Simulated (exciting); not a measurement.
# Core excitons at the S K edge of LaSF

How far do the exchange and direct terms reshape the S K edge of LaSF?

Program: exciting sodium. Level of theory: X-ray absorption, core-level Bethe-Salpeter equation, exchange and statically screened direct term, Tamm-Dancoff, all-electron LAPW+lo LDA. Results are calculated unless marked as measured.

## 1. Set-up

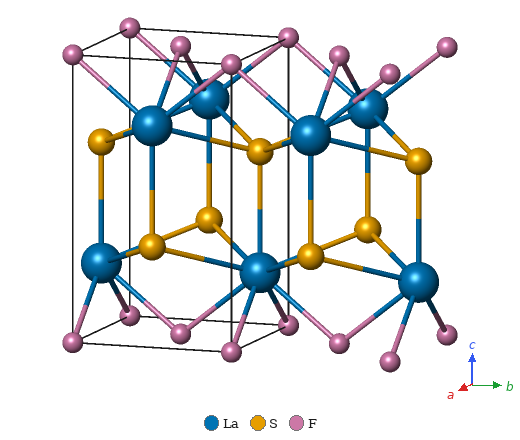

The cell as given, slightly off an axis (lanthanum blue, sulfur orange, fluorine pink). 1×2×1 cells are drawn. Some periodic images of atoms are drawn too.

As a file:

```
La S F
1.0
     4.04380    0.00000    0.00000
     0.00000    4.04380    0.00000
     0.00000    0.00000    7.00410
La S F
2 2 2
Direct
  0.00000 0.50000 0.76995
  0.50000 0.00000 0.23005
  0.00000 0.50000 0.34960
  0.50000 0.00000 0.65040
  0.50000 0.50000 0.00000
  0.00000 0.00000 0.00000
```

Differences between curves are given as r.m.s. difference over r.m.s. height.

## 2. Ground state

The species files are the program's own, with muffin-tin radii set in the input.

File input.xml:

```
<input>
  <title>LaSF</title>
  <structure speciespath="." autormt="false" epslat="1.0e-5">
    <crystal>
      <basevect>7.6416745014 0.0000000000 0.0000000000</basevect>
      <basevect>0.0000000000 7.6416745014 0.0000000000</basevect>
      <basevect>0.0000000000 0.0000000000 13.2358307471</basevect>
    </crystal>
    <species speciesfile="La.xml" rmt="2.464">
      <atom coord="0.0000000000 0.5000000000 0.7699500000"/>
      <atom coord="0.5000000000 0.0000000000 0.2300500000"/>
    </species>
    <species speciesfile="S.xml" rmt="2.300">
      <atom coord="0.0000000000 0.5000000000 0.3496000000"/>
      <atom coord="0.5000000000 0.0000000000 0.6504000000"/>
    </species>
    <species speciesfile="F.xml" rmt="2.275">
      <atom coord="0.5000000000 0.5000000000 0.0000000000"/>
      <atom coord="0.0000000000 0.0000000000 0.0000000000"/>
    </species>
  </structure>
  <groundstate do="fromscratch" xctype="LDA_PW" ngridk="4 4 2" rgkmax="7" gmaxvr="14" nempty="8" swidth="0.001" maxscl="100" epsengy="1e-5"/>
</input>
```

Launch:

```sh
$ OMP_NUM_THREADS=1 mpirun -n 4 exciting
```

What it wrote:

```text
EXCITING SODIUM started
********************************************************************************
* Ground-state run starting from atomic densities                              *
********************************************************************************
+ Starting initialization                                                      +
 Lattice vectors (cartesian) :
      7.6416745014      0.0000000000      0.0000000000
      0.0000000000      7.6416745014      0.0000000000
      0.0000000000      0.0000000000     13.2358307471
 Reciprocal lattice vectors (cartesian) :
      0.8222262419      0.0000000000      0.0000000000
      0.0000000000      0.8222262419      0.0000000000
      0.0000000000      0.0000000000      0.4747103093
 Unit cell volume                           :     772.9088405021
 Brillouin zone volume                      :       0.3209307495
 Species :    1 (La)
     parameters loaded from                 :    La.xml
     name                                   :    lanthanum
     nuclear charge                         :     -57.00000000
     electronic charge                      :      57.00000000
     atomic mass                            :  253209.23640000
     muffin-tin radius                      :       2.46400000
     # of radial points in muffin-tin       :     600
     atomic positions (lattice) :
       1 :   0.00000000  0.00000000  0.00000000
       2 :   0.50000000  0.50000000  0.46010000
 Species :    2 (S)
     parameters loaded from                 :    S.xml
     name                                   :    sulphur
     nuclear charge                         :     -16.00000000
     electronic charge                      :      16.00000000
     atomic mass                            :   58452.74216000
     muffin-tin radius                      :       2.30000000
     # of radial points in muffin-tin       :     300
     atomic positions (lattice) :
       1 :   0.00000000  0.00000000  0.57965000
       2 :   0.50000000  0.50000000  0.88045000
 Species :    3 (F)
     parameters loaded from                 :    F.xml
     name                                   :    fluorine
     nuclear charge                         :      -9.00000000
     electronic charge                      :       9.00000000
     atomic mass                            :   34631.97043000
     muffin-tin radius                      :       2.27500000
     # of radial points in muffin-tin       :     250
     atomic positions (lattice) :
       1 :   0.50000000  0.00000000  0.23005000
       2 :   0.00000000  0.50000000  0.23005000
 Total number of atoms per unit cell        :       6
 Spin treatment                             :    spin-unpolarised
 Number of Bravais lattice symmetries       :      16
 Number of crystal symmetries               :      16
 k-point grid                               :       4    4    2
 Total number of k-points                   :      12
 k-point set is reduced with crystal symmetries
 R^MT_min * |G+k|_max (rgkmax)              :       7.00000000
 Species with R^MT_min                      :       3 (F)
 Maximum |G+k| for APW functions            :       3.07692308
 Maximum |G| for potential and density      :      14.00000000
 G-vector grid sizes                        :      36    36    60
 Total number of G-vectors                  :   35599
 Maximum angular momentum used for
     APW functions                          :       8
     computing H and O matrix elements      :       8
     potential and density                  :       8
     inner part of muffin-tin               :       2
 Total nuclear charge                       :    -164.00000000
 Total electronic charge                    :     164.00000000
 Total core charge                          :     116.00000000
 Total valence charge                       :      48.00000000
 Number of empty states                     :       8
 Total number of valence states             :      33
 Maximum Hamiltonian size                   :     437
 Maximum number of plane-waves              :     393
 Total number of local-orbitals             :      44
 Exchange-correlation type                  :       3
     Perdew-Wang, Phys. Rev. B 45, 13244 (1992)
 Smearing scheme                            :    Gaussian
 Smearing width                             :       0.00100000
 Using multisecant Broyden potential mixing
+ Ending initialization                                                        +
********************************************************************************
* Groundstate module started                                                   *
********************************************************************************
 Output level for this task is set to normal
+ Self-consistent loop started                                                 +
 Density and potential initialised from atomic data
+ SCF iteration number :    1                                                  +
 Total energy                               :    -17975.48131212
 _______________________________________________________________
 Fermi energy                               :         0.22535473
 Kinetic energy                             :     19170.39536283
 Coulomb energy                             :    -36681.45888746
 Exchange energy                            :      -449.54802905
 Correlation energy                         :       -14.86975844
 DOS at Fermi energy (states/Ha/cell)       :         0.00000000
 Electron charges :
     core                                   :       116.00000000
     core leakage                           :         0.00279456
     valence                                :        48.00000000
     interstitial                           :         7.67402226
     charge in muffin-tin spheres :
                  atom     1    La          :        53.50804069
                  atom     2    La          :        53.50804069
                  atom     3     S          :        15.09626049
                  atom     4     S          :        15.09626049
                  atom     5     F          :         9.55868770
                  atom     6     F          :         9.55868770
     total charge in muffin-tins            :       156.32597774
     total charge                           :       164.00000000
 Estimated fundamental gap                  :         0.07828940
        valence-band maximum at    1      0.0000  0.0000  0.0000
     conduction-band minimum at    1      0.0000  0.0000  0.0000
[... further iterations ...]
| Convergence targets achieved. Performing final SCF iteration                 +
 Total energy                               :    -17977.78816524
 _______________________________________________________________
 Fermi energy                               :         0.23900630
 Kinetic energy                             :     19165.93262049
 Coulomb energy                             :    -36679.73024254
 Exchange energy                            :      -449.13805210
 Correlation energy                         :       -14.85249110
 DOS at Fermi energy (states/Ha/cell)       :         0.00000000
 Electron charges :
     core                                   :       116.00000000
     core leakage                           :         0.00279450
     valence                                :        48.00000000
     interstitial                           :         8.11641896
     charge in muffin-tin spheres :
                  atom     1    La          :        53.68010558
                  atom     2    La          :        53.68010558
                  atom     3     S          :        14.85509643
                  atom     4     S          :        14.85509643
                  atom     5     F          :         9.40658852
                  atom     6     F          :         9.40658852
     total charge in muffin-tins            :       155.88358104
     total charge                           :       164.00000000
 Estimated fundamental gap                  :         0.04893883
        valence-band maximum at    1      0.0000  0.0000  0.0000
     conduction-band minimum at    1      0.0000  0.0000  0.0000
+ Self-consistent loop stopped                                                 +
 STATE.OUT is written
********************************************************************************
* Groundstate module stopped                                                   *
********************************************************************************
 Total time spent (seconds)                 :        44.41
| EXCITING SODIUM stopped                                                      =
```

Run time: 45 s. Hardware: 4 MPI ranks of Arm Neoverse V1, shared host.

The mesh shows a gap of 1.33 eV. Core levels (Dirac, from the valence top):

| atom | level | energy (eV) |
| --- | --- | --- |
| S | 1s1/2 | -2388.6 |
| S | 2s1/2 | -202.6 |
| S | 2p1/2 | -149.1 |
| S | 2p3/2 | -147.8 |

## 3. A richer basis for the empty states

Each species file gets more local orbitals, built from u and its energy derivative at 0.15 Ha and u at 0.9 Ha.

input.xml is that of step 2.

File SPECIES.xml, added lines:

```
<lo l="L">  <!-- L = 0, 1, 2, and 3 from Cs on -->
  <wf matchingOrder="0" trialEnergy="0.1500" searchE="false"/>
  <wf matchingOrder="1" trialEnergy="0.1500" searchE="false"/>
  <wf matchingOrder="0" trialEnergy="0.9000" searchE="false"/>
</lo>
```

Launch:

```sh
$ OMP_NUM_THREADS=1 mpirun -n 4 exciting
```

What it wrote:

```text
EXCITING SODIUM started
********************************************************************************
* Ground-state run starting from atomic densities                              *
********************************************************************************
+ Starting initialization                                                      +
[... lattice and species ...]
 Spin treatment                             :    spin-unpolarised
 Number of Bravais lattice symmetries       :      16
[...]
valence-band maximum at    1      0.0000  0.0000  0.0000
     conduction-band minimum at    1      0.0000  0.0000  0.0000
+ Self-consistent loop stopped                                                 +
 STATE.OUT is written
********************************************************************************
* Groundstate module stopped                                                   *
********************************************************************************
 Total time spent (seconds)                 :        52.16
| EXCITING SODIUM stopped                                                      =
[key lines of the parts left out:]
Total energy                               :    -17977.79181428
Fermi energy                               :         0.23922513
```

Run time: 54 s. Hardware: 4 MPI ranks.

Against the first ground state the total energy moves by -17 meV an atom and the gap by 0.00 eV.

(Part 1 of 3 ends here.)

[Banner, clock and machine lines of the logs are left out without a mark of their own.]

[Logs are printed without paths, hosts, clocks, repeated set-up lines and the standing remarks that a program may print on its own settings, such as how far it seeks lower states.]

[Hosts, paths, dates, database ids (printed as entryN), source tags and the programs' standing remarks are cut or masked in the printed files.]
